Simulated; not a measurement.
**BeH (quartet): one geometry, many settings**

Aim: run BeH (quartet) at one geometry under a spread of methods and options, and see what each costs and gives.

Program: an electronic-structure code, Gaussian basis. Level of theory: the settings change from run to run. These are calculated values, not measurements.

21 further runs of the same task are left out: 9 for a known fault of the program, 4 that didn't finish, 8 set aside as unsound or not needed.

### Step 1. What is computed

The geometry is a PBE0/def2-TZVP stationary point (not a proven minimum) of the parent state, kept for this charge and spin.

2 atoms, charge 0, spin multiplicity 4.

Atoms are counted from 1 here; the program's logs count them from 0.

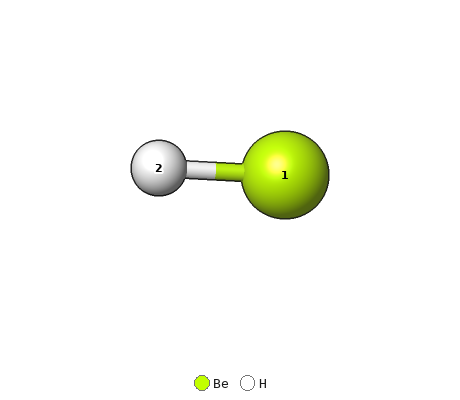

The structure; beryllium green, hydrogen white; atoms are numbered from 1 in the order of the file.

### Step 2. BCCD on UHF/def2-SVP

File in.yaml:

```yaml
crystal:
  periodic: [false, false, false]
  atoms:
    - {symbol: Be, position_ang: [0.000000, 0.000000, 0.000000]}
    - {symbol: H, position_ang: [0.000000, 0.000000, 1.356000]}
basis:
  gaussian: {orbitals: def2-SVP}
magnetization: {spin_polarized: true, initial_magnetization: 3}
correlation: {method: bccd, electrons: outside_noble_gas}
```

Launch:

```
> dft run in.yaml --threads 1 --pin off --events-out ev --progress --plain --max-ram 2393MiB
```

What it wrote:

```text
Functional definition: HF
  name "HF"
  cite "Fock, Z. Phys. 61, 126 (1930) doi:10.1007/BF01340294"
  parent pbe
  exchange = exact_x
  correlation = 0
179 factors; integrals over basis functions are off by at most 5.6e-4 eV
mean field evaluation 1: about -406.1406 eV, gradient 5.9e0 eV
mean field evaluation 2: about -406.2856 eV, gradient 6.0e0 eV
mean field evaluation 4: about -406.8505 eV, gradient 2.7e-1 eV
mean field evaluation 8: about -406.8517 eV, gradient 2.0e-3 eV
mean field evaluation 16: about -406.8436 eV, gradient 5.4e-1 eV
mean field evaluation 32: about -406.8517 eV, gradient 8.5e-3 eV
mean field evaluation 64: about -404.3004 eV, gradient 5.8e-1 eV
mean field -406.85165492 eV, -14.9515225444 hartree, gradient 2.7e-6 eV, S^2 3.750000; 5 other end points of the search recorded, 0 dependent functions left out
determinant -406.85165492 eV, -14.9515225444 hartree, with singles and doubles -406.94944950 eV, -14.9551164288 hartree
determinant -404.31177460 eV, -14.8581836643 hartree, with singles and doubles -404.47236309 eV, -14.8640851825 hartree
1 core orbitals not correlated: weight in the atoms' cores, before any rotation towards them, 1.000 or more for the frozen orbitals, at most 0.000 for the correlated occupied ones
reference -406.85165492 eV, -14.9515225444 hartree; 3, 0 occupied and 10, 13 virtual orbitals, 179 factors
second order -0.06350304 eV of doubles, -0.00000000 eV of singles
cycle   1  -0.09901838 eV  change   -5.7e-3 eV  update   2.6e-3
cycle   2  -0.09961909 eV  change   -6.0e-4 eV  update   8.7e-4
cycle   3  -0.09962982 eV  change   -1.1e-5 eV  update   1.0e-4
cycle   4  -0.09962355 eV  change    6.3e-6 eV  update   2.4e-5
cycle   5  -0.09962261 eV  change    9.4e-7 eV  update   3.9e-6
cycle   6  -0.09962263 eV  change   -2.5e-8 eV  update   7.1e-7
Total energy: -406.95127756 eV, -14.9551836087 hartree
```

It took 0.24 s on 1 thread of Intel Xeon Platinum 8488C, shared host.

From the report: ⟨S²⟩ of the determinant 3.750 (pure quartet: 3.75); correlation -0.0996 eV; largest double amplitude 0.04.

### Step 3. CCSDT/cc-pVDZ

File in.yaml:

```yaml
crystal:
  periodic: [false, false, false]
  atoms:
    - {symbol: Be, position_ang: [0.000000, 0.000000, 0.000000]}
    - {symbol: H, position_ang: [0.000000, 0.000000, 1.356000]}
basis:
  gaussian: {orbitals: cc-pVDZ}
magnetization: {spin_polarized: true, initial_magnetization: 3}
hamiltonian: {xc: {name: PBE}}
correlation: {method: ccsdt, electrons: valence}
scf: {lower_state_search: full}
```

Launched as before.

What it wrote:

```text
Functional definition: PBE
  name "PBE"
  cite "Perdew, Burke & Ernzerhof, Phys. Rev. Lett. 77, 3865 (1996) doi:10.1103/PhysRevLett.77.3865"
  parent pbe
  parameter kappa = 0.804
  parameter beta = 0.06672455060314922
  exchange = pbe_x(kappa = kappa, mu = beta*pi^2/3)
  correlation = pbe_c(beta = beta)
315 factors; integrals over basis functions are off by at most 9.8e-8 eV
mean field evaluation 1: about -408.2056 eV, gradient 2.3e0 eV
mean field evaluation 2: about -408.2045 eV, gradient 2.3e0 eV
mean field evaluation 4: about -408.2752 eV, gradient 3.5e-2 eV
mean field evaluation 8: about -408.2752 eV, gradient 6.1e-4 eV
mean field evaluation 16: about -408.2752 eV, gradient 1.2e-5 eV
mean field evaluation 32: about -408.2761 eV, gradient 2.1e-2 eV
mean field evaluation 64: about -408.2752 eV, gradient 1.5e-5 eV
mean field -408.27516184 eV, -15.0038354587 hartree, gradient 3.5e-7 eV, S^2 3.750002; 7 other end points of the search recorded, 0 dependent functions left out
reference -407.26527154 eV, -14.9667226746 hartree; 4, 1 occupied and 15, 18 virtual orbitals, 315 factors
second order -0.17519454 eV of doubles, -0.04180583 eV of singles
cycle   1  -0.27424931 eV  change   -5.7e-2 eV  update   2.2e-2
cycle   2  -0.30481182 eV  change   -3.1e-2 eV  update   8.5e-3
cycle   3  -0.30530821 eV  change   -5.0e-4 eV  update   1.1e-3
cycle   4  -0.30544741 eV  change   -1.4e-4 eV  update   1.8e-4
cycle   5  -0.30542798 eV  change    1.9e-5 eV  update   4.5e-5
cycle   6  -0.30542542 eV  change    2.6e-6 eV  update   1.1e-5
cycle   7  -0.30542679 eV  change   -1.4e-6 eV  update   1.8e-6
cycle   8  -0.30542656 eV  change    2.3e-7 eV  update   4.2e-7
Total energy: -407.57069809 eV, -14.9779468936 hartree
```

Wall time 0.96 s (1 thread of Intel Xeon Platinum 8488C, shared host).

From the report: ⟨S²⟩ of the determinant 3.750 (pure quartet: 3.75); correlation -0.3054 eV; T1 0.012; largest double amplitude 0.04. The orbitals are Kohn-Sham ones, so correlation energy and T1 don't compare with those on Hartree-Fock orbitals.

### Step 4. CCSD on ROHF/cc-pVTZ

File in.yaml:

```yaml
crystal:
  periodic: [false, false, false]
  atoms:
    - {symbol: Be, position_ang: [0.000000, 0.000000, 0.000000]}
    - {symbol: H, position_ang: [0.000000, 0.000000, 1.356000]}
basis:
  gaussian: {orbitals: cc-pVTZ}
magnetization: {spin_polarized: false, initial_magnetization: 3}
correlation: {method: ccsd, electrons: outside_noble_gas}
scf: {omitted_lower_state_checks: [cluster_reference]}
```

Launched as before.

What it wrote:

```text
Functional definition: HF
  name "HF"
  cite "Fock, Z. Phys. 61, 126 (1930) doi:10.1007/BF01340294"
  parent pbe
  exchange = exact_x
  correlation = 0
these checks for a lower state are left out or cut short: cluster_reference
250 factors; integrals over basis functions are off by at most 1.4e-3 eV
mean field evaluation 1: about -405.7981 eV, gradient 9.3e0 eV
mean field evaluation 2: about -405.8216 eV, gradient 9.3e0 eV
mean field evaluation 4: about -407.4029 eV, gradient 5.3e-1 eV
mean field evaluation 8: about -407.4092 eV, gradient 4.0e-4 eV
mean field evaluation 16: about -407.3921 eV, gradient 8.2e-1 eV
mean field evaluation 32: about -407.4092 eV, gradient 4.3e-5 eV
mean field -407.40919572 eV, -14.9720117908 hartree, gradient 1.1e-6 eV, S^2 3.750000; 4 other end points of the search recorded, 0 dependent functions left out
1 core orbitals not correlated: weight in the atoms' cores, before any rotation towards them, 1.000 or more for the frozen orbitals, at most 0.000 for the correlated occupied ones
reference -407.40919572 eV, -14.9720117908 hartree; 3, 0 occupied and 40, 43 virtual orbitals, 250 factors
second order -0.19197686 eV of doubles, -0.00000001 eV of singles
cycle   1  -0.25336266 eV  change   -6.1e-2 eV  update   2.4e-2
cycle   2  -0.29100630 eV  change   -3.8e-2 eV  update   1.0e-2
cycle   3  -0.29118019 eV  change   -1.7e-4 eV  update   1.6e-3
cycle   4  -0.29132666 eV  change   -1.5e-4 eV  update   3.0e-4
cycle   5  -0.29127322 eV  change    5.3e-5 eV  update   6.3e-5
cycle   6  -0.29130078 eV  change   -2.8e-5 eV  update   1.3e-5
cycle   7  -0.29129308 eV  change    7.7e-6 eV  update   2.7e-6
cycle   8  -0.29129450 eV  change   -1.4e-6 eV  update   6.4e-7
Total energy: -407.70049022 eV, -14.9827166663 hartree
Checks for a lower state left out: cluster_reference
```

Wall time 0.36 s (1 thread of Intel Xeon Platinum 8488C, shared host).

From the report: correlation -0.2913 eV; T1 0.005; largest double amplitude 0.04.

### Step 5. MRCISD+Q(3,7)/6-31++G**

File in.yaml:

```yaml
crystal:
  periodic: [false, false, false]
  atoms:
    - {symbol: Be, position_ang: [0.000000, 0.000000, 0.000000]}
    - {symbol: H, position_ang: [0.000000, 0.000000, 1.356000]}
basis:
  gaussian: {orbitals: "6-31++G**"}
magnetization: {spin_polarized: false, initial_magnetization: 3}
correlation: {method: fic_mrcisd_q, electrons: all, active_space: {window: {electrons: 3, orbitals: 7}, states: [{multiplicity: 4, weights: [1, 1, 1, 0.5]}]}}
```

Launched as before.

What it wrote:

```text
Functional definition: HF
  name "HF"
  cite "Fock, Z. Phys. 61, 126 (1930) doi:10.1007/BF01340294"
  parent pbe
  exchange = exact_x
  correlation = 0
381 factors; integrals over basis functions are off by at most 2.5e-7 eV
mean field evaluation 1: about -404.4038 eV, gradient 1.0e1 eV
mean field evaluation 2: about -404.4065 eV, gradient 1.0e1 eV
mean field evaluation 4: about -407.2072 eV, gradient 1.1e0 eV
mean field evaluation 8: about -407.2267 eV, gradient 2.5e-4 eV
mean field evaluation 16: about -407.2254 eV, gradient 2.5e-1 eV
mean field evaluation 32: about -407.2309 eV, gradient 4.1e-1 eV
mean field evaluation 64: about -407.2267 eV, gradient 2.8e-6 eV
mean field -407.22671341 eV, -14.9653056896 hartree, gradient 2.8e-6 eV, S^2 3.750000; 3 other end points of the search recorded, 0 dependent functions left out
reference -407.22671341 eV, -14.9653056896 hartree; 4, 1 occupied and 21, 24 virtual orbitals, 381 factors
state -407.26068718 eV, -14.9665542028 hartree
state -407.20657700 eV, -14.9645656904 hartree
state -404.52484054 eV, -14.8660136932 hartree
state -403.98070155 eV, -14.8460169540 hartree
contracted CI cycle   1: correlation 0.00000000 eV, 0.0000000000 hartree, residual 6.22e0 eV
contracted CI cycle   2: correlation -0.25351614 eV, -0.0093165463 hartree, residual 1.01e0 eV
contracted CI cycle   3: correlation -0.26514461 eV, -0.0097438847 hartree, residual 2.69e-1 eV
contracted CI cycle   4: correlation -0.26612007 eV, -0.0097797322 hartree, residual 8.29e-2 eV
contracted CI cycle   5: correlation -0.26621308 eV, -0.0097831502 hartree, residual 3.16e-2 eV
contracted CI cycle   6: correlation -0.26622186 eV, -0.0097834729 hartree, residual 6.98e-3 eV
contracted CI cycle   7: correlation -0.26622232 eV, -0.0097834900 hartree, residual 1.80e-3 eV
contracted CI cycle   8: correlation -0.26622235 eV, -0.0097834910 hartree, residual 4.98e-4 eV
state -407.26068718 eV, -14.9665542028 hartree; corrected -407.52829810 eV, -14.9763887226 hartree
contracted CI cycle   1: correlation 0.00000000 eV, 0.0000000000 hartree, residual 6.36e0 eV
contracted CI cycle   2: correlation -0.30589404 eV, -0.0112413986 hartree, residual 1.12e0 eV
contracted CI cycle   3: correlation -0.31948067 eV, -0.0117406982 hartree, residual 2.55e-1 eV
contracted CI cycle   4: correlation -0.32031447 eV, -0.0117713395 hartree, residual 7.12e-2 eV
contracted CI cycle   5: correlation -0.32037762 eV, -0.0117736602 hartree, residual 2.49e-2 eV
contracted CI cycle   6: correlation -0.32038366 eV, -0.0117738823 hartree, residual 5.96e-3 eV
contracted CI cycle   7: correlation -0.32038403 eV, -0.0117738958 hartree, residual 1.64e-3 eV
contracted CI cycle   8: correlation -0.32038405 eV, -0.0117738967 hartree, residual 4.79e-4 eV
state -407.20657700 eV, -14.9645656904 hartree; corrected -407.52934118 eV, -14.9764270551 hartree
contracted CI cycle   1: correlation 0.00000000 eV, 0.0000000000 hartree, residual 6.82e0 eV
contracted CI cycle   2: correlation -0.37284859 eV, -0.0137019331 hartree, residual 1.38e0 eV
contracted CI cycle   3: correlation -0.39825109 eV, -0.0146354578 hartree, residual 4.11e-1 eV
contracted CI cycle   4: correlation -0.40102749 eV, -0.0147374884 hartree, residual 1.57e-1 eV
contracted CI cycle   5: correlation -0.40136852 eV, -0.0147500210 hartree, residual 5.33e-2 eV
contracted CI cycle   6: correlation -0.40139584 eV, -0.0147510252 hartree, residual 1.36e-2 eV
contracted CI cycle   7: correlation -0.40139800 eV, -0.0147511044 hartree, residual 3.87e-3 eV
contracted CI cycle   8: correlation -0.40139815 eV, -0.0147511099 hartree, residual 1.32e-3 eV
contracted CI cycle   9: correlation -0.40139816 eV, -0.0147511105 hartree, residual 3.55e-4 eV
state -404.52484054 eV, -14.8660136932 hartree; corrected -404.93028811 eV, -14.8809136163 hartree
contracted CI cycle   1: correlation 0.00000000 eV, 0.0000000000 hartree, residual 6.01e0 eV
contracted CI cycle   2: correlation -0.28698102 eV, -0.0105463580 hartree, residual 1.17e0 eV
contracted CI cycle   3: correlation -0.30028650 eV, -0.0110353255 hartree, residual 2.56e-1 eV
contracted CI cycle   4: correlation -0.30187229 eV, -0.0110936021 hartree, residual 1.25e-1 eV
contracted CI cycle   5: correlation -0.30211581 eV, -0.0111025513 hartree, residual 5.46e-2 eV
contracted CI cycle   6: correlation -0.30215607 eV, -0.0111040307 hartree, residual 2.06e-2 eV
contracted CI cycle   7: correlation -0.30216097 eV, -0.0111042108 hartree, residual 6.07e-3 eV
contracted CI cycle   8: correlation -0.30216139 eV, -0.0111042261 hartree, residual 1.90e-3 eV
contracted CI cycle   9: correlation -0.30216141 eV, -0.0111042270 hartree, residual 4.27e-4 eV
state -403.98070155 eV, -14.8460169540 hartree; corrected -404.28770135 eV, -14.8572989884 hartree
Total energy: -406.32336516 eV, -14.9321082538 hartree
```

It took 2 s on 1 thread of Intel Xeon Platinum 8488C, shared host.

From the report: 19 determinants; active occupations (of the averaged states) 1.00, 0.71, 0.57, 0.57, 0.14, 0.00, 0.00.

(Part 1 of 2 ends here.)
